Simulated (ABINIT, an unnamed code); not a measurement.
**Quasiparticle gap of Ca3BiN (Pm-3m) in ABINIT**

Wanted: ground state, empty states, screening and self-energy for Ca3BiN (Pm-3m).

Calculated with ABINIT 10.8.3; LDA and many-body steps on it, plane waves.

## (1) Set-up

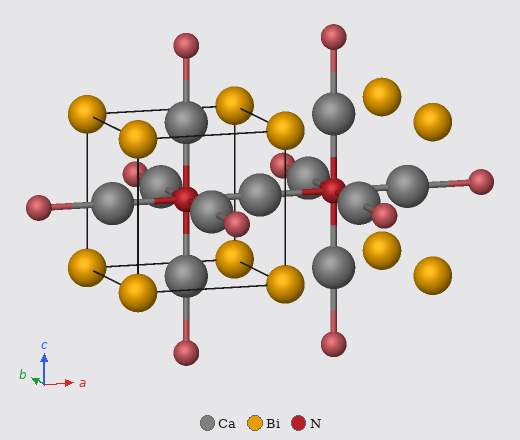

Start, viewed slightly off an axis; calcium grey, bismuth orange, nitrogen red. 2×1×1 cells are drawn. Some periodic images of atoms are drawn too.

Structure file:

```cif
data_structure
_symmetry_space_group_name_H-M 'P 1'
_symmetry_Int_Tables_number 1
_cell_length_a 4.8884
_cell_length_b 4.8884
_cell_length_c 4.8884
_cell_angle_alpha 90.000
_cell_angle_beta 90.000
_cell_angle_gamma 90.000
_cell_volume 116.82
loop_
_atom_site_label
_atom_site_type_symbol
_atom_site_fract_x
_atom_site_fract_y
_atom_site_fract_z
_atom_site_occupancy
Ca1 Ca 0.00000 0.50000 0.50000 1
Ca2 Ca 0.50000 0.00000 0.50000 1
Ca3 Ca 0.50000 0.50000 0.00000 1
Bi4 Bi 0.00000 0.00000 0.00000 1
N5 N 0.50000 0.50000 0.50000 1
```

The cell and positions come from the Crystallography Open Database and are kept as given unless a step says otherwise. Spin-orbit coupling is left out unless a step names it.

## (2) Ground state

This step: ABINIT 10.8.3; DFT, LDA, plane waves, norm-conserving pseudopotentials.

The ground-state density comes first.

Input file run.abi:

```
acell 3*1.0 Angstrom
rprim 
  4.888400000000 0.000000000000 0.000000000000
  0.000000000000 4.888400000000 0.000000000000
  0.000000000000 0.000000000000 4.888400000000
ntypat 3
znucl 20 83 7
natom 5
typat 1 1 1 2 3
xred 
  0.000000000000 0.500000000000 0.500000000000
  0.500000000000 0.000000000000 0.500000000000
  0.500000000000 0.500000000000 0.000000000000
  0.000000000000 0.000000000000 0.000000000000
  0.500000000000 0.500000000000 0.500000000000
pp_dirpath "pseudos"
pseudos "Ca.upf, Bi.upf, N.upf"
ecut 36
ngkpt 4 4 4
nshiftk 1
shiftk 0 0 0
kptopt 1
chksymbreak 0
nband 31
occopt 1
tolvrs 1e-10
nstep 60
prtwf 0
optforces 0
optstress 0
indata_prefix "in"
outdata_prefix "out"
tmpdata_prefix "tmp"
```

On the command line:

```sh
$ OMP_NUM_THREADS=1 mpirun -n 4 abinit run.abi > log
```

Numbers of over 12 decimals in the logs are rounded to 6 here.

The program printed:

```text
.Version 10.8.3 of ABINIT. v10.8.2 released Aug 2026.

 Symmetries : space group Pm -3 m (#221); Bravais cP (primitive cubic)
================================================================================
 Values of the parameters that define the memory need of the present run
     intxc =       0    ionmov =       0      iscf =       7    lmnmax =       6
     lnmax =       6     mgfft =      50  mpssoang =       3    mqgrid =    3001
     natom =       5  nloc_mem =       1    nspden =       1   nspinor =       1
    nsppol =       1      nsym =      48    n1xccc =    2501    ntypat =       3
    occopt =       1   xclevel =       1
-    mband =          31        mffmem =           1         mkmem =           3
       mpw =        8174          nfft =      125000          nkpt =          10
================================================================================
  Rough estimation (10% accuracy) of disk space for files :
================================================================================

--------------------------------------------------------------------------------
------------- Echo of variables that govern the present computation ------------
--------------------------------------------------------------------------------
 -outvars: echo values of preprocessed input variables --------
            acell      1.8897261259E+00  1.8897261259E+00  1.8897261259E+00 Bohr

      chksymbreak           0
             ecut      3.60000000E+01 Hartree
-          fftalg         312

              ixc       -1012
              kpt      0.00000000E+00  0.00000000E+00  0.00000000E+00
                       2.50000000E-01  0.00000000E+00  0.00000000E+00
                       5.00000000E-01  0.00000000E+00  0.00000000E+00
                       2.50000000E-01  2.50000000E-01  0.00000000E+00
                       5.00000000E-01  2.50000000E-01  0.00000000E+00
                       5.00000000E-01  5.00000000E-01  0.00000000E+00
                       2.50000000E-01  2.50000000E-01  2.50000000E-01
                       5.00000000E-01  2.50000000E-01  2.50000000E-01
                       5.00000000E-01  5.00000000E-01  2.50000000E-01
                       5.00000000E-01  5.00000000E-01  5.00000000E-01
         kptrlatt        4    0    0      0    4    0      0    0    4
          kptrlen      3.69509488E+01
P           mkmem           3
            natom           5
            nband          31
            ngfft          50      50      50
             nkpt          10
            nstep          60
             nsym          48
           ntypat           3
              occ      2.000000  2.000000  2.000000  2.000000  2.000000  2.000000
                       2.000000  2.000000  2.000000  2.000000  2.000000  2.000000
                       2.000000  2.000000  2.000000  2.000000  2.000000  2.000000
                       2.000000  2.000000  2.000000  2.000000  2.000000  2.000000
                       2.000000  0.000000  0.000000  0.000000  0.000000  0.000000
                       0.000000
        optforces           0
        optstress           0
            prtwf           0
            rprim      4.8884000000E+00  0.0000000000E+00  0.0000000000E+00
                       0.0000000000E+00  4.8884000000E+00  0.0000000000E+00
[...]
spgroup         221

           tolvrs      1.00000000E-10

             xred      0.0000000000E+00  5.0000000000E-01  5.0000000000E-01
[...]
znucl       20.00000   83.00000    7.00000

================================================================================

 chkinp: Checking input parameters for consistency.

================================================================================
== DATASET  1 ==================================================================
-   mpi_nproc: 4, omp_nthreads: 1 (-1 if OMP is not activated)

--- !DatasetInfo
iteration_state: {dtset: 1, }
dimensions: {natom: 5, nkpt: 10, mband: 31, nsppol: 1, nspinor: 1, nspden: 1, mpw: 8174, }
cutoff_energies: {ecut:  36.0, pawecutdg:  -1.0, }
electrons: {nelect:   5.00000000E+01, charge:   0.00000000E+00, occopt:   1.00000000E+00, tsmear:   1.00000000E-02, }

 Real(R)+Recip(G) space primitive vectors, cartesian coordinates (Bohr,Bohr^-1):
 R(1)=  9.2377372  0.0000000  0.0000000  G(1)=  0.1082516  0.0000000  0.0000000
 R(2)=  0.0000000  9.2377372  0.0000000  G(2)=  0.0000000  0.1082516  0.0000000
 R(3)=  0.0000000  0.0000000  9.2377372  G(3)=  0.0000000  0.0000000  0.1082516
 Unit cell volume ucvol=  7.8830959E+02 bohr^3
 Angles (23,13,12)=  9.00000000E+01  9.00000000E+01  9.00000000E+01 degrees

 getcut: wavevector=  0.0000  0.0000  0.0000  ngfft=  50  50  50
         ecut(hartree)=     36.000   => boxcut(ratio)=   2.00396

--- Pseudopotential description ------------------------------------------------
- Ca Generated using ONCVPSP code by D. R. Hamann
- 20.00000  10.00000  180309                  znucl, zion, pspdat
12 -1012 2 -1 1724                            pspcod,pspxc,lmax,lloc,mmax
     nproj     2     2     2
  pspatm : epsatm=   12.51424511
         --- l  ekb(1:nproj) -->
[...]
pspatm: atomic psp has been read  and splines computed

- Bi Generated using ONCVPSP code by D. R. Hamann
- 83.00000  15.00000  180309                  znucl, zion, pspdat
12 -1012 2 -1 1454                            pspcod,pspxc,lmax,lloc,mmax
     nproj     2     2     2
  pspatm : epsatm=   42.70767148
         --- l  ekb(1:nproj) -->
[...]
pspatm: atomic psp has been read  and splines computed

- N Generated using ONCVPSP code by D. R. Hamann
-  7.00000   5.00000  180309                  znucl, zion, pspdat
12 -1012 1 -1 1058                            pspcod,pspxc,lmax,lloc,mmax
     nproj     2     2     0
  pspatm : epsatm=    5.30777321
         --- l  ekb(1:nproj) -->
[...]
pspatm: atomic psp has been read  and splines computed

   4.27790900E+03                                ecore*ucvol(ha*bohr**3)
--------------------------------------------------------------------------------

_setup2: Arith. and geom. avg. npw (full set) are    8140.922    8140.890

================================================================================

--- !BeginCycle
iteration_state: {dtset: 1, }
solver: {iscf: 7, nstep: 60, nline: 4, wfoptalg: 0, }
tolerances: {tolvrs: 1.00E-10, }

     iter   Etot(hartree)      deltaE(h)  residm     vres2
 ETOT  1  -207.97974629630    -2.080E+02 1.171E-01 2.237E+03
 ETOT  2  -207.68283623932     2.969E-01 2.373E-02 3.194E+03
 ETOT  3  -208.47955212491    -7.967E-01 1.443E-02 2.738E+02
 ETOT  4  -208.52199544251    -4.244E-02 3.475E-03 2.429E+00
 ETOT  5  -208.52261818984    -6.227E-04 2.934E-03 7.058E-01
 ETOT  6  -208.52271090657    -9.272E-05 6.640E-04 1.891E-02
 ETOT  7  -208.52271237053    -1.464E-06 5.770E-04 3.912E-02
 ETOT  8  -208.52271906884    -6.698E-06 2.419E-04 2.214E-04
 ETOT  9  -208.52271911371    -4.487E-08 2.088E-04 2.462E-05
 ETOT 10  -208.52271912079    -7.082E-09 1.599E-04 8.062E-06
 ETOT 11  -208.52271912230    -1.512E-09 1.335E-04 2.799E-07
 ETOT 12  -208.52271912238    -7.429E-11 1.025E-04 2.430E-09
 ETOT 13  -208.52271912239    -8.185E-12 8.405E-05 5.136E-09
 ETOT 14  -208.52271912238     1.020E-11 6.160E-05 2.592E-11

 At SCF step   14       vres2   =  2.59E-11 < tolvrs=  1.00E-10 =>converged.

--- !ResultsGS
iteration_state: {dtset: 1, }
comment   : Summary of ground state results
lattice_vectors:
- [  9.2377372,   0.0000000,   0.0000000, ]
- [  0.0000000,   9.2377372,   0.0000000, ]
- [  0.0000000,   0.0000000,   9.2377372, ]
lattice_lengths: [   9.23774,    9.23774,    9.23774, ]
lattice_angles: [ 90.000,  90.000,  90.000, ] # degrees, (23, 13, 12)
lattice_volume:   7.8830959E+02
convergence: {deltae:  1.020E-11, res2:  2.592E-11, residm:  6.160E-05, diffor:  0.000E+00, }
etotal    :  -2.08522719E+02
entropy   :   0.00000000E+00
fermie    :   2.21229740E-01
cartesian_stress_tensor: null
pressure_GPa: null
xred      :
- [  0.0000E+00,   5.0000E-01,   5.0000E-01, Ca]
- [  5.0000E-01,   0.0000E+00,   5.0000E-01, Ca]
- [  5.0000E-01,   5.0000E-01,   0.0000E+00, Ca]
- [  0.0000E+00,   0.0000E+00,   0.0000E+00, Bi]
- [  5.0000E-01,   5.0000E-01,   5.0000E-01,  N]
cartesian_forces: null
force_length_stats: {min: null, max: null, mean: null, }

 Integrated electronic density in atomic spheres:
 ------------------------------------------------
 Atom  Sphere_radius  Integrated_density
[...]
================================================================================

 ----iterations are completed or convergence reached----

 Mean square residual over all n,k,spin=   31.347E-08; max=  61.595E-06
 reduced coordinates (array xred) for    5 atoms
       0.000000000000      0.500000000000      0.500000000000
       0.500000000000      0.000000000000      0.500000000000
       0.500000000000      0.500000000000      0.000000000000
       0.000000000000      0.000000000000      0.000000000000
       0.500000000000      0.500000000000      0.500000000000
 rms dE/dt=  0.0000E+00; max dE/dt=  0.0000E+00; dE/dt below (all hartree)
    1       0.000000000000      0.000000000000      0.000000000000
    2       0.000000000000      0.000000000000      0.000000000000
    3       0.000000000000      0.000000000000      0.000000000000
    4       0.000000000000      0.000000000000      0.000000000000
    5       0.000000000000      0.000000000000      0.000000000000

 cartesian coordinates (angstrom) at end:
    1      0.000000     2.444200     2.444200
    2      2.444200     0.000000     2.444200
    3      2.444200     2.444200     0.000000
    4      0.000000     0.000000     0.000000
    5      2.444200     2.444200     2.444200
 length scales=  1.889726125908  1.889726125908  1.889726125908 bohr
              =  1.000000000000  1.000000000000  1.000000000000 angstroms
 prteigrs : about to open file out_EIG
 Fermi (or HOMO) energy (hartree) =   0.22123   Average Vxc (hartree)=  -0.37232
 Eigenvalues (hartree) for nkpt=  10  k points:
 kpt#   1, nband= 31, wtk=  0.01563, kpt=  0.0000  0.0000  0.0000 (reduced coord)
  -1.25468   -1.25186   -1.25186   -0.58277   -0.58277   -0.58277   -0.58261   -0.58261
  -0.57298   -0.57298   -0.57298   -0.56742   -0.56742   -0.56742   -0.55682   -0.55682
  -0.55682   -0.22472   -0.16591    0.16579    0.16579    0.16579    0.22123    0.22123
   0.22123    0.23361    0.23361    0.25325    0.27362    0.27362    0.27362
 prteigrs : prtvol=0 or 1, do not print more k-points.

--- !EnergyTerms
iteration_state     : {dtset: 1, }
comment             : Components of total free energy in Hartree
kinetic             :  8.58302815649534E+01
hartree             :  4.21583574776245E+01
xc                  : -4.63323769962374E+01
Ewald energy        : -1.39826774879805E+02
psp_core            :  5.42668650923889E+00
local_psp           : -1.49170060732040E+02
non_local_psp       : -6.60883206610997E+00
total_energy        : -2.08522719122376E+02
total_energy_eV     : -5.67419225110117E+03
band_energy         : -2.24529052367506E+01

== END DATASET(S) ==============================================================
================================================================================

 -outvars: echo values of variables after computation  --------
           etotal     -2.0852271912E+02
            nband          31
             nkpt          10
          spgroup         221
 [... the other variables as echoed above ...]

 Calculation completed.
```

Run time: 39 s. Hardware: 4 MPI ranks of Arm Neoverse V1, shared host; peak memory 0.38 GiB.

Numbers from this step:

```
total energy               : -5674.1923 eV
gap                        : 0.3369 eV
k of the valence top       : 0, 0, 0
k of the conduction bottom : 0, 0, 0
least direct gap           : 0.3369 eV
```

The gap is direct, at Γ.

(Continued in part 2 of 3.)

[Paths, hosts, dates, memory and timing lines, banners, echoed tables and standing remarks are left out of the program output.]

[Logs are printed without paths, hosts, clocks, repeated set-up lines and the standing remarks that a program may print on its own settings, such as how far it seeks lower states.]

[Runs of the session that timed out or met a known fault of the program may be left out.]

[Hosts, paths, dates, database ids (printed as entryN), source tags and the programs' standing remarks are cut or masked in the printed files.]

[G0W0 gaps are taken among the corrected bands and points alone; a level outside them can change the order at an edge.]

[Where the unnamed code stands beside ABINIT at settings called matched, ABINIT's density can come from a denser mesh and the files from another edition; pairs whose starting gaps differed by over 0.03 eV were left out, so agreement reads better than it is.]
